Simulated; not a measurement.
# LaVO4 (I4_1/amd): the host for defect calculations

Aim: the runs on the perfect crystal LaVO4 (I4_1/amd) that a defect calculation needs first.

Program: an electronic-structure code. Level of theory: plane-wave PAW DFT, PBEsol; single point of the host's primitive cell on a dense mesh, in the first sound run; inputs show where later runs differ. Results are calculated unless marked as measured.

## 1. Set-up

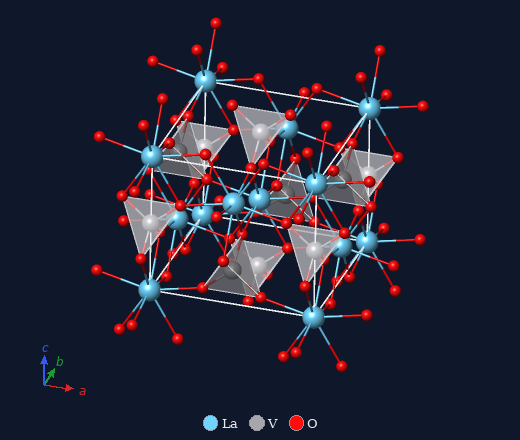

The cell as given, from a free direction (lanthanum blue, vanadium grey, oxygen red). This picture shows the conventional cell, with its axes. Some periodic images of atoms are drawn too.

## 2. Primitive cell on a dense mesh

A dense mesh gives the host's converged energy, against which the supercell's sampling is tested.

dense/input.yaml

```yaml
crystal:
  lattice:
    - [-3.716000624, 3.716000624, 3.2439154213]
    - [3.716000624, -3.716000624, 3.2439154213]
    - [3.716000624, 3.716000624, -3.2439154213]
  atoms:
    - { symbol: La, position: [0.0, 0.0, 0.0] }
    - { symbol: La, position: [0.75, 0.25, 0.5] }
    - { symbol: V, position: [0.25, 0.75, 0.5] }
    - { symbol: V, position: [0.5, 0.5, 0.0] }
    - { symbol: O, position: [0.5094980623, 0.3320100053, 0.177488057] }
    - { symbol: O, position: [0.0820100053, 0.4045219483, 0.322511943] }
    - { symbol: O, position: [0.0820100053, 0.7594980623, 0.677488057] }
    - { symbol: O, position: [0.1545219483, 0.3320100053, 0.822511943] }
    - { symbol: O, position: [0.6679899947, 0.8454780517, 0.177488057] }
    - { symbol: O, position: [0.2405019377, 0.9179899947, 0.322511943] }
    - { symbol: O, position: [0.5954780517, 0.9179899947, 0.677488057] }
    - { symbol: O, position: [0.6679899947, 0.4905019377, 0.822511943] }
basis:
  ecutwfc: 420
  xc_grid: 2
hamiltonian:
  xc: pbesol
kpoints:
  mp_grid: { grid: [6, 6, 6] }
scf:
  occupations: { method: fermi_dirac, width: 0.01 }
  max_iter: 80
```

Launch:

```sh
> dft run input.yaml --threads 4 --pin off --max-ram 15073MiB --backend cpu --events-out ev --progress --plain --runs-dir out
```

Numbers of over 12 decimals in the logs are rounded to 6 here.

The program printed:

```text
Engine: dft, aarch64-unknown-linux-gnu
Pseudopotentials: kind: paw
Pseudopotential: La, paw, valence charge 11, recommended cutoff 420 eV (normal), La.paw
Pseudopotential: V, paw, valence charge 13, recommended cutoff 420 eV (normal), V.paw
Pseudopotential: O, paw, valence charge 6, recommended cutoff 420 eV (normal), O.paw
Functional definition: PBEsol
  exchange = pbesol_x
  correlation = pbesol_c
Crystal: 12 atoms, lattice volume = 179.177 Å³
Basis set: ecut = 420 eV, 3539 PW (Γ), exchange–correlation on 90×90×90 points (8 copies of the dense FFT grid, shifted against one another)
Bands: 60, of which v1, the nominal top of the filled ones, is band 48 counted from 1 (47 counted from 0)
Symmetry: 16 space group operations
Space group: I41/amd (ITA 141), of the structure as read, at distance tolerance 5.6e-5 Å
k-points: 30 of 216
Non-local potential: La, projectors of the file, l = 0: 3, l = 1: 2, l = 2: 2, l = 3: 3
Non-local potential: V, projectors of the file, l = 0: 3, l = 1: 2, l = 2: 3, l = 3: 1
Non-local potential: O, projectors of the file, l = 0: 2, l = 1: 2, l = 2: 1
PAW form: soft (Blöchl's): semilocal exchange-correlation on the pseudo side does not see the compensation charge
PAW frozen core: La, regenerated for the run's functional, and the local potential with it (the file was generated under x = pbe(κ = 0.804, μ = 0.219515), c = pbe(β = 0.066725))
PAW frozen core: V, regenerated for the run's functional, and the local potential with it (the file was generated under x = pbe(κ = 0.804, μ = 0.219515), c = pbe(β = 0.066725))
PAW frozen core: O, regenerated for the run's functional, and the local potential with it (the file was generated under x = pbe(κ = 0.804, μ = 0.219515), c = pbe(β = 0.066725))
PAW one-centre angular grid: La, 590 points (default); XC on 64 Gauss nodes
PAW one-centre angular grid: V, 590 points (default); XC on 64 Gauss nodes
PAW one-centre angular grid: O, 110 points (default); XC on 64 Gauss nodes
Initial density: superposition of atomic densities (neutral atoms: chi_scale 0, normalization atom), corrected by the library's trained network
Initial wavefunctions: pseudopotential atomic-orbital guess
Functional: x = pbesol(κ = 0.804, μ = 0.123457), c = pbesol(β = 0.046)
SCF iter   1: F=—  HF=-22596.510016 eV  |F-HF|=—  |Δ(HF+E_count)|=         —  Δρ=1.62e-2  dr2=4.18e-1  ethr=1.77e-3  ⟨swp⟩=8.4  Hψ=7654  notcnv=0  defer=6
preconditioner: auto → Resta (q_TF=auto, 2.459 Å⁻¹)  ε∞=5.7  [insulator: Δε(μ)=2.876 eV  Ē_g=11.212 eV  σ=0.010 eV  W_gap=1.00  n_scr=46 (ndim 8)  ℏωp=24.2 eV  f_vac=0.097  D(μ)=0.00/eV (n_scr^D=0)  ε∞_Penn≈5.7]
SCF iter   2: F=—  HF=-22596.471379 eV  |F-HF|=—  |Δ(HF+E_count)|=   3.86e-2  Δρ=1.27e-2  dr2=3.09e-1  ethr=4.36e-4  ⟨swp⟩=2.9  Hψ=3527  notcnv=0  defer=224
SCF iter   3: F=—  HF=-22596.431344 eV  |F-HF|=—  |Δ(HF+E_count)|=   4.00e-2  Δρ=2.44e-3  dr2=1.07e-2  ethr=3.22e-4  ⟨swp⟩=3.0  Hψ=2518  notcnv=0  defer=104
automatic band count: iteration 3 solves 56 bands in place of 60: the levels show a gap, and the empty bands left out lie too high to hold charge; the band table lists the bands solved (type scf.n_extra_bands for more)
SCF iter   4: F=—  HF=-22596.430572 eV  |F-HF|=—  |Δ(HF+E_count)|=   7.72e-4  Δρ=8.83e-4  dr2=1.07e-3  ethr=1.11e-5  ⟨swp⟩=2.3  Hψ=2439  notcnv=0  defer=104
SCF iter   5: F=—  HF=-22596.430867 eV  |F-HF|=—  |Δ(HF+E_count)|=   2.95e-4  Δρ=1.27e-4  dr2=3.02e-5  ethr=1.11e-6  ⟨swp⟩=2.2  Hψ=2910  notcnv=0  defer=104
SCF iter   6: F=—  HF=-22596.431027 eV  |F-HF|=—  |Δ(HF+E_count)|=   1.60e-4  Δρ=3.41e-5  dr2=2.30e-6  ethr=3.14e-8  ⟨swp⟩=2.1  Hψ=2453  notcnv=0  defer=104
SCF iter   7: F=-22596.431028 eV  HF=-22596.431028 eV  |F-HF|=7.17e-8  |Δ(HF+E_count)|=   1.31e-6  Δρ=7.61e-6  dr2=1.48e-7  ethr=1.87e-10  ⟨swp⟩=2.0  Hψ=5374  notcnv=0
SCF 1 converged in 7 iterations: F = -22596.431028 eV  dr2 = 1.48e-7
  greatest PAW one-centre occupation: 1.000 electrons in one spin orbital (limit 2), on the V atom at site 3 (counted from 0), in its partial waves of l = 0
SCF converged after 7 iterations
Free energy (F): -22596.431028 eV
Harris-Foulkes:  -22596.431028 eV  (|F-HF|=7.17e-8)
Internal energy: -22596.431028 eV  (E = F + TS)
E sigma→0 (E₀):  -22596.431028 eV
Fermi energy:    7.462544 eV
--- Per-component energies (eV) ---
  E_band       = -746.101902
  E_kinetic    = 2452.484656
  E_local      = -7315.299597  (includes V_loc(G=0)·N_el)
  E_nonlocal   = 483.132887
  E_hartree    = 2903.373491
  E_xc         = -1117.763179
  E_vxc        = -1370.736954  (∫ρ·V_xc dr)
  E_paw        = -14043.790100  (= ΣΔE_a)
  E_vpaw       = -802.471569  (= ΣTr[D̂ρ^β])
  E_aug_tail   = 0.020213  (compensation charges beyond the density's cutoff)
  E_ewald      = -5959.510079
  E_core_change = 0.920680  (= ΣΔE_core)
  E_smearing   = -0.000000  (= −TS)
  E_closure    = -0.000000  (closes the sum)
  Σ components = -22596.431028   (vs F -22596.431028, Δ=0.00e0)
```

It took 4.4 s on 4 threads of Arm Neoverse V1, shared host; peak memory 0.74 GiB.

## 3. Self-consistent run

This step: plane-wave PAW DFT, PBEsol; single point of the defect-free supercell, a test of its k-points.

System of this step: LaVO4 (I4_1/amd). The cell holds 144 atoms: 24 La, 24 V and 96 O. Cell: a = 12.352 Å, b = 12.352 Å, c = 18.527 Å, α = 106.0°, β = 106.0°, γ = 116.6°.

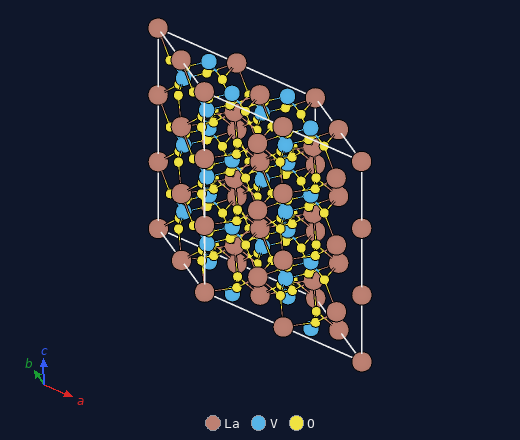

The cell of this step (lanthanum pink, vanadium blue, oxygen yellow). Bonds to atoms that aren't drawn are left out. Some periodic images of atoms are drawn too.

pristine.sampling/input.yaml

```yaml
crystal:
  lattice:
    - [-7.4320012481, 7.4320012481, 6.4878308426]
    - [7.4320012481, -7.4320012481, 6.4878308426]
    - [11.1480018721, 11.1480018721, -9.7317462639]
  atoms:
    - { symbol: La, position: [0.0, 0.0, 0.0] }
    - { symbol: La, position: [0.375, 0.125, 0.1666666667] }
    - { symbol: V, position: [0.125, 0.375, 0.1666666667] }
    - { symbol: V, position: [0.25, 0.25, 0.0] }
    - { symbol: O, position: [0.2547490312, 0.1660050026, 0.0591626857] }
    - { symbol: O, position: [0.0410050026, 0.2022609742, 0.107503981] }
    - { symbol: O, position: [0.0410050026, 0.3797490312, 0.2258293523] }
    - { symbol: O, position: [0.0772609742, 0.1660050026, 0.2741706477] }
    - { symbol: O, position: [0.3339949974, 0.4227390258, 0.0591626857] }
    - { symbol: O, position: [0.1202509688, 0.4589949974, 0.107503981] }
    - { symbol: O, position: [0.2977390258, 0.4589949974, 0.2258293523] }
    - { symbol: O, position: [0.3339949974, 0.2452509688, 0.2741706477] }
    - { symbol: La, position: [0.0, 0.0, 0.3333333333] }
    - { symbol: La, position: [0.375, 0.125, 0.5] }
    - { symbol: V, position: [0.125, 0.375, 0.5] }
    - { symbol: V, position: [0.25, 0.25, 0.3333333333] }
    - { symbol: O, position: [0.2547490312, 0.1660050026, 0.392496019] }
    - { symbol: O, position: [0.0410050026, 0.2022609742, 0.4408373143] }
    - { symbol: O, position: [0.0410050026, 0.3797490312, 0.5591626857] }
    - { symbol: O, position: [0.0772609742, 0.1660050026, 0.607503981] }
    - { symbol: O, position: [0.3339949974, 0.4227390258, 0.392496019] }
    - { symbol: O, position: [0.1202509688, 0.4589949974, 0.4408373143] }
    - { symbol: O, position: [0.2977390258, 0.4589949974, 0.5591626857] }
    - { symbol: O, position: [0.3339949974, 0.2452509688, 0.607503981] }
    - { symbol: La, position: [0.0, 0.0, 0.6666666667] }
    - { symbol: La, position: [0.375, 0.125, 0.8333333333] }
    - { symbol: V, position: [0.125, 0.375, 0.8333333333] }
    - { symbol: V, position: [0.25, 0.25, 0.6666666667] }
    - { symbol: O, position: [0.2547490312, 0.1660050026, 0.7258293523] }
    - { symbol: O, position: [0.0410050026, 0.2022609742, 0.7741706477] }
[... 108 atom lines left out ...]
    - { symbol: O, position: [0.5410050026, 0.8797490312, 0.892496019] }
    - { symbol: O, position: [0.5772609742, 0.6660050026, 0.9408373143] }
    - { symbol: O, position: [0.8339949974, 0.9227390258, 0.7258293523] }
    - { symbol: O, position: [0.6202509688, 0.9589949974, 0.7741706477] }
    - { symbol: O, position: [0.7977390258, 0.9589949974, 0.892496019] }
    - { symbol: O, position: [0.8339949974, 0.7452509688, 0.9408373143] }
basis:
  ecutwfc: 420
  xc_grid: 2
hamiltonian:
  xc: pbesol
kpoints:
  mp_grid: { grid: [1, 1, 1] }
scf:
  occupations: { method: fermi_dirac, width: 0.01 }
  max_iter: 80
```

The program printed:

```text
[...]
Crystal: 144 atoms, lattice volume = 2150.118 Å³
Basis set: ecut = 420 eV, 42057 PW (Γ), exchange–correlation on 180×180×250 points (8 copies of the dense FFT grid, shifted against one another)
Bands: 720, of which v1, the nominal top of the filled ones, is band 576 counted from 1 (575 counted from 0)
Symmetry: 48 space group operations
[...]
k-points: 1
[...]
SCF iter   1: F=—  HF=-271158.009522 eV  |F-HF|=—  |Δ(HF+E_count)|=         —  Δρ=1.60e-2  dr2=4.95e0  ethr=1.77e-3  ⟨swp⟩=5.0  Hψ=2491  notcnv=0  defer=69
[...]
SCF iter   9: F=-271157.080771 eV  HF=-271157.080771 eV  |F-HF|=2.62e-7  |Δ(HF+E_count)|=   8.47e-7  Δρ=4.34e-6  dr2=4.24e-7  ethr=8.68e-11  ⟨swp⟩=2.0  Hψ=1541  notcnv=0
SCF 1 converged in 9 iterations: F = -271157.080771 eV  dr2 = 4.24e-7
[...]
SCF converged after 9 iterations
Free energy (F): -271157.080771 eV
[...]
Internal energy: -271157.080771 eV  (E = F + TS)
E sigma→0 (E₀):  -271157.080771 eV
Fermi energy:    7.458250 eV
[...]
```

Wall time 50 s (4 threads); peak memory 4 GiB; 3.2 min of CPU time.

Numbers from this step:

```
energy over dense mesh : 6.36e-4 eV/atom
```

(Part 1 of 3 ends here.)

[Logs are printed without paths, hosts, clocks, repeated set-up lines and the standing remarks that a program may print on its own settings, such as how far it seeks lower states.]

[Hosts, paths, dates, database ids (printed as entryN), source tags and the programs' standing remarks are cut or masked in the printed files.]

[Runs of the host that timed out are not shown.]

[For some hosts the program warned that the k-mesh of the response run may be too coarse for force constants and the static dielectric constant; such warnings are not always shown.]
